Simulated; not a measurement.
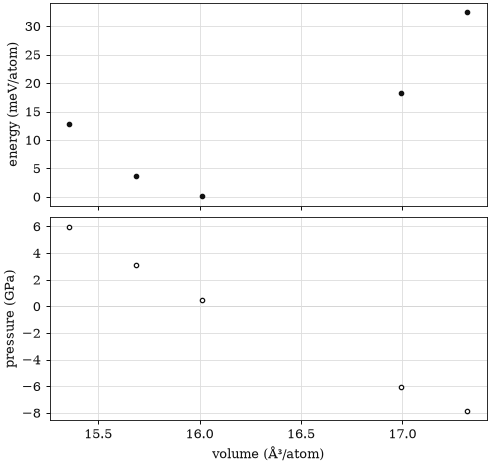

The figure shows the energy and pressure against volume for TiAl, space group P4/mmm (No. 123).

Cell as given: a = 2.837 Å, b = 2.837 Å, c = 4.059 Å, α = 90.00°, β = 90.00°, γ = 90.00°; 2 atoms.

Calculation: all-electron LAPW DFT, no spin polarisation; energies at scaled volumes of the given cell, shape and fractions fixed, counted from the fit's minimum, third-order Birch-Murnaghan fit. Level: r2SCAN.

- k mesh: 9×9×7
- occupations: Fermi–Dirac
- smearing width: 0.05 eV
- potentials: all electron LAPW, scalar relativistic
- program settings: basis error eV/atom 0.001

The points at volume 16.34 Å³/atom and 16.67 Å³/atom are left out of the plot. What values does the calculation give there?

```csv
volume (Å³/atom),energy (meV/atom),pressure (GPa)
16.34,1.65,-1.94
16.67,7.86,-4.11
```

Note: shape and atomic fractions are frozen while scaling, which makes layered, chain and framework solids too stiff.

A run of the r2SCAN equation of state behind this (2 atoms in its input) took 72 s of wall time on one thread of Arm Neoverse V2. The host was shared, and the program was a development build.
